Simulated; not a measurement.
# AlH4 (doublet): one geometry, many settings at distance Al1–H4 along a hydrogen transfer = 2.180 Å

What do other methods and options give for AlH4 (doublet) at this geometry, and how long do they take?

The runs use an electronic-structure code, Gaussian basis; the settings change from run to run.

6 further runs of the same task are left out: 1 for a mislabelled method, 4 that didn't finish, 1 set aside as unsound or not needed.

### Step 1. The system

The geometry derives from fragments relaxed apart (PBE0/def2-TZVP) and kept rigid, so it is no stationary point. A hydrogen atom is moved between rigid fragments.

5 atoms, charge 0, spin multiplicity 2.

Atoms are counted from 1 here; the program's logs count them from 0.

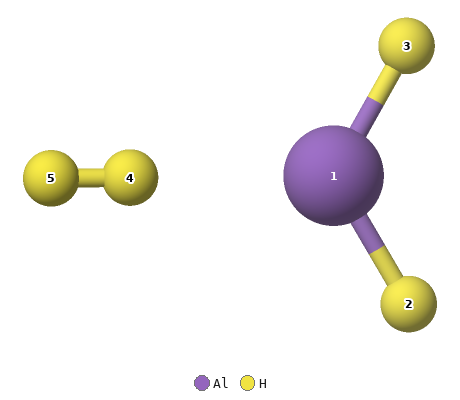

The structure; aluminium purple, hydrogen yellow; atoms are numbered from 1 in the order of the file.

### Step 2. CISD/cc-pVDZ

in.yaml

```yaml
crystal:
  periodic: [false, false, false]
  atoms:
    - {symbol: Al, position_ang: [-0.117591, 0.000000, 0.000000]}
    - {symbol: H, position_ang: [-0.910515, 1.373384, 0.000000]}
    - {symbol: H, position_ang: [-0.910514, -1.373384, 0.000000]}
    - {symbol: H, position_ang: [2.062409, 0.000000, 0.000000]}
    - {symbol: H, position_ang: [2.906409, 0.000000, 0.000000]}
basis:
  gaussian: {orbitals: cc-pVDZ}
magnetization: {spin_polarized: false, initial_magnetization: 1}
correlation: {active_space: {ras: {orbitals: [3, 1, 29], electrons: 7, max_holes: 2, max_particles: 2}, fixed_orbitals: true}}
accuracy: high
scf: {lower_state_search: off}
```

Started as:

```bash
$ dft run in.yaml --threads 1 --pin off --events-out ev --progress --plain --max-ram 2393MiB
```

What it wrote:

```text
Functional definition: HF
  name "HF"
  cite "Fock, Z. Phys. 61, 126 (1930) doi:10.1007/BF01340294"
  parent pbe
  exchange = exact_x
  correlation = 0
these checks for a lower state are left out or cut short: stability, starts, cluster_reference, orbital_swaps, neighbouring_geometries, increment
765 factors; integrals over basis functions are off by at most 3.4e-9 eV
mean field evaluation 1: about -6642.4402 eV, gradient 7.7e0 eV
mean field evaluation 2: about -6642.4418 eV, gradient 7.7e0 eV
mean field evaluation 4: about -6643.0600 eV, gradient 3.9e-1 eV
mean field evaluation 8: about -6643.0635 eV, gradient 4.1e-4 eV
mean field -6643.06349024 eV, -244.1280804362 hartree, gradient 1.9e-8 eV, S^2 0.750000; 0 other end points of the search recorded, 0 dependent functions left out
reference -6643.06349024 eV, -244.1280804362 hartree; 9, 8 occupied and 29, 30 virtual orbitals, 765 factors
state -6646.13637814 eV, -244.2410069835 hartree
Total energy: -6646.13637814 eV, -244.2410069835 hartree
Checks for a lower state left out: stability, starts, cluster_reference, orbital_swaps, neighbouring_geometries, increment
```

Wall time 0.93 s (1 thread of AMD EPYC 7R43, shared host).

From the report: 6,194 determinants.

### Step 3. CCSDT(Q) on ROHF/6-31G

Changes to in.yaml since step 2:

```diff
@@ -9,6 +9,5 @@
 basis:
-  gaussian: {orbitals: cc-pVDZ}
+  gaussian: {orbitals: 6-31G}
 magnetization: {spin_polarized: false, initial_magnetization: 1}
-correlation: {active_space: {ras: {orbitals: [3, 1, 29], electrons: 7, max_holes: 2, max_particles: 2}, fixed_orbitals: true}}
-accuracy: high
-scf: {lower_state_search: off}
+hamiltonian: {pseudopotentials: {relativity: scalar}}
+correlation: {method: ccsdt_q, electrons: valence, diis_vectors: 1}
```

The command is unchanged.

What it wrote:

```text
Functional definition: HF
  name "HF"
  cite "Fock, Z. Phys. 61, 126 (1930) doi:10.1007/BF01340294"
  parent pbe
  exchange = exact_x
  correlation = 0
446 factors; integrals over basis functions are off by at most 1.7e-7 eV
mean field evaluation 1: about -6652.2744 eV, gradient 6.5e0 eV
mean field evaluation 2: about -6652.2761 eV, gradient 6.5e0 eV
mean field evaluation 4: about -6652.7772 eV, gradient 3.1e-1 eV
mean field evaluation 8: about -6652.7792 eV, gradient 2.2e-4 eV
mean field evaluation 16: about -6652.0813 eV, gradient 2.6e0 eV
mean field evaluation 32: about -6651.4187 eV, gradient 3.7e-1 eV
mean field -6652.77923302 eV, -244.4851273976 hartree, gradient 5.2e-7 eV, S^2 0.750000; 3 other end points of the search recorded, 0 dependent functions left out
determinant -6652.77923302 eV, -244.4851273976 hartree, with singles and doubles -6654.77584148 eV, -244.5585014051 hartree
determinant -6651.41680019 eV, -244.4350589148 hartree, with singles and doubles -6653.68724520 eV, -244.5184962300 hartree
5 core orbitals not correlated: weight in the atoms' cores, before any rotation towards them, 1.000 or more for the frozen orbitals, at most 0.000 for the correlated occupied ones
reference -6652.77923302 eV, -244.4851273976 hartree; 4, 3 occupied and 12, 13 virtual orbitals, 446 factors
second order -1.34942547 eV of doubles, -0.02566779 eV of singles
cycle   1  -1.77040734 eV  change   -3.9e-1 eV  update   5.7e-2
cycle   2  -2.01153713 eV  change   -2.4e-1 eV  update   2.7e-2
cycle   3  -2.02631150 eV  change   -1.5e-2 eV  update   7.5e-3
cycle   4  -2.03008513 eV  change   -3.8e-3 eV  update   3.6e-3
cycle   5  -2.02835097 eV  change    1.7e-3 eV  update   1.3e-3
cycle   6  -2.02699037 eV  change    1.4e-3 eV  update   6.3e-4
cycle   7  -2.02652124 eV  change    4.7e-4 eV  update   2.7e-4
cycle   8  -2.02633525 eV  change    1.9e-4 eV  update   1.4e-4
cycle   9  -2.02625858 eV  change    7.7e-5 eV  update   7.0e-5
cycle  10  -2.02623266 eV  change    2.6e-5 eV  update   3.7e-5
cycle  11  -2.02621722 eV  change    1.5e-5 eV  update   2.0e-5
cycle  12  -2.02620829 eV  change    8.9e-6 eV  update   1.2e-5
cycle  13  -2.02620213 eV  change    6.2e-6 eV  update   6.7e-6
cycle  14  -2.02619865 eV  change    3.5e-6 eV  update   3.9e-6
cycle  15  -2.02619655 eV  change    2.1e-6 eV  update   2.2e-6
cycle  16  -2.02619541 eV  change    1.1e-6 eV  update   1.3e-6
cycle  17  -2.02619463 eV  change    7.8e-7 eV  update   7.5e-7
cycle  18  -2.02619421 eV  change    4.1e-7 eV  update   4.4e-7
cycle  19  -2.02619399 eV  change    2.2e-7 eV  update   2.5e-7
perturbative correction -0.00048074 eV, -0.0000176669 hartree
Total energy: -6654.80590775 eV, -244.5596063203 hartree
Relativity: scalar
```

Run time: 2.7 s. Hardware: 1 thread of AMD EPYC 7R43, shared host.

From the report: correlation -2.0267 eV; T1 0.019; largest double amplitude 0.04.

### Step 4. NEVPT4(SD)(3,5)/cc-pVDZ

Changes to in.yaml since step 3:

```diff
@@ -9,5 +9,5 @@
 basis:
-  gaussian: {orbitals: 6-31G}
+  gaussian: {orbitals: cc-pVDZ}
 magnetization: {spin_polarized: false, initial_magnetization: 1}
-hamiltonian: {pseudopotentials: {relativity: scalar}}
-correlation: {method: ccsdt_q, electrons: valence, diis_vectors: 1}
+correlation: {method: fic_nevpt4_sd, electrons: outside_noble_gas, active_space: {window: {electrons: 3, orbitals: 5}}}
+scf: {lower_state_search: full}
```

The command is unchanged.

What it wrote:

```text
Functional definition: HF
  name "HF"
  cite "Fock, Z. Phys. 61, 126 (1930) doi:10.1007/BF01340294"
  parent pbe
  exchange = exact_x
  correlation = 0
352 factors; integrals over basis functions are off by at most 1.1e-3 eV
mean field evaluation 1: about -6642.4412 eV, gradient 7.7e0 eV
mean field evaluation 2: about -6642.4420 eV, gradient 7.6e0 eV
mean field evaluation 4: about -6643.0601 eV, gradient 3.9e-1 eV
mean field evaluation 8: about -6643.0635 eV, gradient 2.6e-4 eV
mean field evaluation 16: about -6643.0568 eV, gradient 5.1e-1 eV
mean field evaluation 32: about -6642.9466 eV, gradient 2.4e0 eV
mean field -6643.06345333 eV, -244.1280790798 hartree, gradient 1.0e-6 eV, S^2 0.750000; 5 other end points of the search recorded, 0 dependent functions left out
reference -6643.06345333 eV, -244.1280790798 hartree; 9, 8 occupied and 29, 30 virtual orbitals, 352 factors
state -6643.92283746 eV, -244.1596608639 hartree
state -6643.92283746 eV, -244.1596608639 hartree; corrected -6646.24966865 eV, -244.2451703331 hartree
Total energy: -6646.24966865 eV, -244.2451703331 hartree
```

It took 1.4 s on 1 thread of AMD EPYC 7R43, shared host.

From the report: 28 determinants; active occupations 1.96, 1.00, 0.03, 0.01, 0.00.

### Step 5. CASCI(1,5)/STO-3G

Changes to in.yaml since step 4:

```diff
@@ -9,5 +9,5 @@
 basis:
-  gaussian: {orbitals: cc-pVDZ}
+  gaussian: {orbitals: STO-3G}
 magnetization: {spin_polarized: false, initial_magnetization: 1}
-correlation: {method: fic_nevpt4_sd, electrons: outside_noble_gas, active_space: {window: {electrons: 3, orbitals: 5}}}
-scf: {lower_state_search: full}
+correlation: {active_space: {window: {electrons: 1, orbitals: 5}, fixed_orbitals: true}}
+output: {forces: true}
```

Launched as before.

What it wrote:

```text
Functional definition: HF
  name "HF"
  cite "Fock, Z. Phys. 61, 126 (1930) doi:10.1007/BF01340294"
  parent pbe
  exchange = exact_x
  correlation = 0
138 factors; integrals over basis functions are off by at most 6.7e-5 eV
mean field evaluation 1: about -6561.6954 eV, gradient 1.0e1 eV
mean field evaluation 2: about -6561.6990 eV, gradient 9.9e0 eV
mean field evaluation 4: about -6562.6439 eV, gradient 7.4e-1 eV
mean field evaluation 8: about -6562.6532 eV, gradient 3.5e-5 eV
mean field -6562.65315809 eV, -241.1730552336 hartree, gradient 2.7e-6 eV, S^2 0.750000; 0 other end points of the search recorded, 0 dependent functions left out
reference -6562.65315809 eV, -241.1730552336 hartree; 9, 8 occupied and 4, 5 virtual orbitals, 138 factors
state -6562.65315809 eV, -241.1730552336 hartree
the calculation of the forces begins
Total energy: -6562.65315809 eV, -241.1730552336 hartree
Atom 0 at    -0.117591     0.000000     0.000000 Å, force    -1.644554    -0.000000    -0.000000 eV/Å
Atom 1 at    -0.910515     1.373384     0.000000 Å, force     0.662991    -1.832365     0.000000 eV/Å
Atom 2 at    -0.910514    -1.373384     0.000000 Å, force     0.662991     1.832365    -0.000000 eV/Å
Atom 3 at     2.062409     0.000000     0.000000 Å, force     4.344477     0.000000     0.000000 eV/Å
Atom 4 at     2.906409     0.000000     0.000000 Å, force    -4.025905    -0.000000     0.000000 eV/Å
Dipole moment:     0.196380     0.000000     0.000000 e Å
```

Run time: 0.12 s. Hardware: 1 thread of AMD EPYC 7R43, shared host.

From the report: 3 determinants; active occupations 1.00, 0.00, 0.00, 0.00, 0.00. With so small a space the active step adds no correlation: the energy is the mean field's.

### Step 6. MRCISD+Q(3,2)/6-31G

Changes to in.yaml since step 5:

```diff
@@ -9,5 +9,4 @@
 basis:
-  gaussian: {orbitals: STO-3G}
+  gaussian: {orbitals: 6-31G, point_charges: [{charge: -1.00, position_ang: [7.897, 0.717, 0.029]}]}
 magnetization: {spin_polarized: false, initial_magnetization: 1}
-correlation: {active_space: {window: {electrons: 1, orbitals: 5}, fixed_orbitals: true}}
-output: {forces: true}
+correlation: {method: fic_mrcisd_q, electrons: valence, active_space: {window: {electrons: 3, orbitals: 2}}}
```

Launched as before.

What it wrote:

```text
Functional definition: HF
  name "HF"
  cite "Fock, Z. Phys. 61, 126 (1930) doi:10.1007/BF01340294"
  parent pbe
  exchange = exact_x
  correlation = 0
266 factors; integrals over basis functions are off by at most 8.3e-4 eV
mean field evaluation 1: about -6641.5092 eV, gradient 6.5e0 eV
mean field evaluation 2: about -6641.5106 eV, gradient 6.5e0 eV
mean field evaluation 4: about -6642.0198 eV, gradient 3.0e-1 eV
mean field evaluation 8: about -6642.0219 eV, gradient 1.8e-4 eV
mean field evaluation 16: about -6642.0212 eV, gradient 2.6e-1 eV
mean field -6642.02188449 eV, -244.0898021308 hartree, gradient 2.2e-6 eV, S^2 0.750000; 3 other end points of the search recorded, 0 dependent functions left out
reference -6642.02188449 eV, -244.0898021308 hartree; 9, 8 occupied and 12, 13 virtual orbitals, 266 factors
state -6642.02188449 eV, -244.0898021308 hartree
contracted CI cycle   1: correlation 0.00000000 eV, 0.0000000000 hartree, residual 9.16e0 eV
contracted CI cycle   2: correlation -1.84334195 eV, -0.0677415670 hartree, residual 1.52e0 eV
contracted CI cycle   3: correlation -1.91553029 eV, -0.0703944396 hartree, residual 4.15e-1 eV
contracted CI cycle   4: correlation -1.92069292 eV, -0.0705841629 hartree, residual 1.22e-1 eV
contracted CI cycle   5: correlation -1.92114907 eV, -0.0706009262 hartree, residual 3.68e-2 eV
contracted CI cycle   6: correlation -1.92118933 eV, -0.0706024055 hartree, residual 1.05e-2 eV
contracted CI cycle   7: correlation -1.92119277 eV, -0.0706025320 hartree, residual 3.45e-3 eV
contracted CI cycle   8: correlation -1.92119312 eV, -0.0706025450 hartree, residual 1.22e-3 eV
state -6642.02188449 eV, -244.0898021308 hartree; corrected -6644.05453093 eV, -244.1645005098 hartree
WARN: 1 active orbitals are nearly empty or full. The corrections depend on them more than the energy does, and are more stable in an active space without them
Total energy: -6644.05453093 eV, -244.1645005098 hartree
```

Wall time 0.39 s (1 thread of AMD EPYC 7R43, shared host).

From the report: 2 determinants; active occupations 2.00, 1.00. The report marks this result as in doubt.

### Step 7. MP2 on ROHF/6-31G

Changes to in.yaml since step 6:

```diff
@@ -9,4 +9,5 @@
 basis:
-  gaussian: {orbitals: 6-31G, point_charges: [{charge: -1.00, position_ang: [7.897, 0.717, 0.029]}]}
+  gaussian: {orbitals: 6-31G}
 magnetization: {spin_polarized: false, initial_magnetization: 1}
-correlation: {method: fic_mrcisd_q, electrons: valence, active_space: {window: {electrons: 3, orbitals: 2}}}
+correlation: {method: mp2, electrons: outside_noble_gas}
+output: {forces: true}
```

The command is unchanged.

What it wrote:

```text
Functional definition: HF
  name "HF"
  cite "Fock, Z. Phys. 61, 126 (1930) doi:10.1007/BF01340294"
  parent pbe
  exchange = exact_x
  correlation = 0
266 factors; integrals over basis functions are off by at most 8.3e-4 eV
mean field evaluation 1: about -6641.4880 eV, gradient 6.5e0 eV
mean field evaluation 2: about -6641.4895 eV, gradient 6.5e0 eV
mean field evaluation 4: about -6641.9907 eV, gradient 3.1e-1 eV
mean field evaluation 8: about -6641.9927 eV, gradient 2.1e-4 eV
mean field evaluation 16: about -6641.9916 eV, gradient 2.7e-1 eV
mean field -6641.99266869 eV, -244.0887284700 hartree, gradient 5.8e-7 eV, S^2 0.750000; 2 other end points of the search recorded, 0 dependent functions left out
mean field evaluation 32: about -6641.9328 eV, gradient 1.1e0 eV
5 core orbitals not correlated: weight in the atoms' cores, before any rotation towards them, 1.000 or more for the frozen orbitals, at most 0.000 for the correlated occupied ones
reference -6641.99266869 eV, -244.0887284700 hartree; 4, 3 occupied and 12, 13 virtual orbitals, 266 factors
second order -1.34851908 eV of doubles, -0.02571279 eV of singles
the calculation of the forces begins
Total energy: -6643.36690056 eV, -244.1392305599 hartree
Atom 0 at    -0.117591     0.000000     0.000000 Å, force    -0.164682    -0.000000     0.000000 eV/Å
Atom 1 at    -0.910515     1.373384     0.000000 Å, force    -0.369049     0.447186    -0.000000 eV/Å
Atom 2 at    -0.910514    -1.373384     0.000000 Å, force    -0.369049    -0.447186     0.000000 eV/Å
Atom 3 at     2.062409     0.000000     0.000000 Å, force     2.699371     0.000000     0.000000 eV/Å
Atom 4 at     2.906409     0.000000     0.000000 Å, force    -1.796590    -0.000000    -0.000000 eV/Å
Dipole moment:     0.099607     0.000000    -0.000000 e Å
```

It took 0.3 s on 1 thread of AMD EPYC 7R43, shared host.

### Step 8. MRCISD+Q(relaxed)(3,5)/6-31G

Changes to in.yaml since step 7:

```diff
@@ -11,3 +11,4 @@
 magnetization: {spin_polarized: false, initial_magnetization: 1}
-correlation: {method: mp2, electrons: outside_noble_gas}
-output: {forces: true}
+correlation: {method: fic_mrcisd_q_relaxed, electrons: all, active_space: {window: {electrons: 3, orbitals: 5}}}
+accuracy: high
+scf: {lower_state_search: off}
```

Launched as before.

What it wrote:

```text
Functional definition: HF
  name "HF"
  cite "Fock, Z. Phys. 61, 126 (1930) doi:10.1007/BF01340294"
  parent pbe
  exchange = exact_x
  correlation = 0
these checks for a lower state are left out or cut short: stability, starts, cluster_reference, orbital_swaps, neighbouring_geometries, increment
467 factors; integrals over basis functions are off by at most 3.6e-9 eV
mean field evaluation 1: about -6641.4875 eV, gradient 6.5e0 eV
mean field evaluation 2: about -6641.4894 eV, gradient 6.5e0 eV
mean field evaluation 4: about -6641.9908 eV, gradient 3.1e-1 eV
mean field evaluation 8: about -6641.9927 eV, gradient 2.5e-4 eV
mean field -6641.99273752 eV, -244.0887309993 hartree, gradient 9.8e-9 eV, S^2 0.750000; 0 other end points of the search recorded, 0 dependent functions left out
reference -6641.99273752 eV, -244.0887309993 hartree; 9, 8 occupied and 12, 13 virtual orbitals, 467 factors
state -6642.49200328 eV, -244.1070786778 hartree
contracted CI cycle   1: correlation 0.00000000 eV, 0.0000000000 hartree, residual 9.00e0 eV
contracted CI cycle   2: correlation -1.47476109 eV, -0.0541964706 hartree, residual 2.13e0 eV
contracted CI cycle   3: correlation -1.54689166 eV, -0.0568472198 hartree, residual 6.32e-1 eV
contracted CI cycle   4: correlation -1.55355879 eV, -0.0570922326 hartree, residual 2.08e-1 eV
contracted CI cycle   5: correlation -1.55444751 eV, -0.0571248924 hartree, residual 9.92e-2 eV
contracted CI cycle   6: correlation -1.55464728 eV, -0.0571322339 hartree, residual 4.84e-2 eV
contracted CI cycle   7: correlation -1.55469949 eV, -0.0571341523 hartree, residual 2.00e-2 eV
contracted CI cycle   8: correlation -1.55470887 eV, -0.0571344971 hartree, residual 7.94e-3 eV
contracted CI cycle   9: correlation -1.55471032 eV, -0.0571345503 hartree, residual 3.86e-3 eV
contracted CI cycle  10: correlation -1.55471068 eV, -0.0571345636 hartree, residual 1.82e-3 eV
contracted CI cycle  11: correlation -1.55471075 eV, -0.0571345664 hartree, residual 7.46e-4 eV
contracted CI cycle  12: correlation -1.55471077 eV, -0.0571345668 hartree, residual 3.09e-4 eV
contracted CI cycle  13: correlation -1.55471077 eV, -0.0571345669 hartree, residual 1.32e-4 eV
contracted CI cycle  14: correlation -1.55471077 eV, -0.0571345669 hartree, residual 5.53e-5 eV
contracted CI cycle  15: correlation -1.55471077 eV, -0.0571345669 hartree, residual 2.38e-5 eV
contracted CI cycle  16: correlation -1.55471077 eV, -0.0571345669 hartree, residual 1.01e-5 eV
contracted CI cycle  17: correlation -1.55471077 eV, -0.0571345669 hartree, residual 4.23e-6 eV
state -6642.49200328 eV, -244.1070786778 hartree; corrected -6644.11797305 eV, -244.1668319647 hartree
Total energy: -6644.11797305 eV, -244.1668319647 hartree
Checks for a lower state left out: stability, starts, cluster_reference, orbital_swaps, neighbouring_geometries, increment
```

Wall time 1.2 s (1 thread of AMD EPYC 7R43, shared host).

From the report: 28 determinants; active occupations 1.97, 1.00, 0.02, 0.01, 0.00.

### Step 9. CASSCF(5,4)/def2-mTZVP

Changes to in.yaml since step 8:

```diff
@@ -9,6 +9,4 @@
 basis:
-  gaussian: {orbitals: 6-31G}
+  gaussian: {orbitals: def2-mTZVP, fitting: {mean_field: def2-universal-jkfit}}
 magnetization: {spin_polarized: false, initial_magnetization: 1}
-correlation: {method: fic_mrcisd_q_relaxed, electrons: all, active_space: {window: {electrons: 3, orbitals: 5}}}
-accuracy: high
-scf: {lower_state_search: off}
+correlation: {active_space: {window: {electrons: 5, orbitals: 4}}}
```

The command is unchanged.

What it wrote:

```text
Functional definition: HF
  name "HF"
  cite "Fock, Z. Phys. 61, 126 (1930) doi:10.1007/BF01340294"
  parent pbe
  exchange = exact_x
  correlation = 0
200 factors; integrals over basis functions are off by at most 7.7e-1 eV
mean field evaluation 1: about -6642.3600 eV, gradient 8.0e0 eV
mean field evaluation 2: about -6642.9371 eV, gradient 2.3e0 eV
mean field evaluation 4: about -6643.0053 eV, gradient 1.4e-1 eV
mean field evaluation 8: about -6642.8872 eV, gradient 1.5e0 eV
mean field -6643.00562477 eV, -244.1259539192 hartree, gradient 9.3e-7 eV, S^2 0.750000; 2 other end points of the search recorded, 0 dependent functions left out
reference -6643.00562477 eV, -244.1259539192 hartree; 9, 8 occupied and 25, 26 virtual orbitals, 200 factors
state -6643.62082473 eV, -244.1485621010 hartree
Total energy: -6643.62082473 eV, -244.1485621010 hartree
```

Run time: 0.51 s. Hardware: 1 thread of AMD EPYC 7R43, shared host.

From the report: 24 determinants; active occupations 2.00, 1.97, 1.00, 0.03.

### Step 10. The runs in one table

Where basis and cores are those of an earlier FCI/6-31G run (-6644.0180 eV), and the state is the same kind, the miss against it is given. † marks a result that the program doubts.

| level | correlated | functions | energy (eV) | from FCI (meV) | time |
| --- | --- | --- | --- | --- | --- |
| CISD/cc-pVDZ | valence | 38 | -6646.1364 |  | 0.93 s |
| CCSDT(Q) on ROHF/6-31G (relativity set) | valence | 21 | -6654.8059 |  | 2.7 s |
| NEVPT4(SD)(3,5)/cc-pVDZ | outside noble gas | 38 | -6646.2497 |  | 1.4 s |
| CASCI(1,5)/STO-3G |  | 13 | -6562.6532 |  | 0.12 s |
| MRCISD+Q(3,2)/6-31G (beside a point charge) † | valence | 21 | -6644.0545 |  | 0.39 s |
| MP2 on ROHF/6-31G | outside noble gas | 21 | -6643.3669 | 651.1 | 0.3 s |
| MRCISD+Q(relaxed)(3,5)/6-31G | all | 21 | -6644.1180 |  | 1.2 s |
| CASSCF(5,4)/def2-mTZVP |  | 34 | -6643.6208 |  | 0.51 s |

### Step 11. Summary of results

| quantity | value |
| --- | --- |
| runs | 8 |
| quickest | CASCI(1,5)/STO-3G, 0.12 s |
| slowest | CCSDT(Q) on ROHF/6-31G (relativity set), 2.7 s |

In words: Total energies in different bases, with other cores or another treatment of relativity can't be set against each other. CCSDT(Q) on ROHF/6-31G (relativity set) took 23 times as long as CASCI(1,5)/STO-3G; the jobs differ in more than the method.
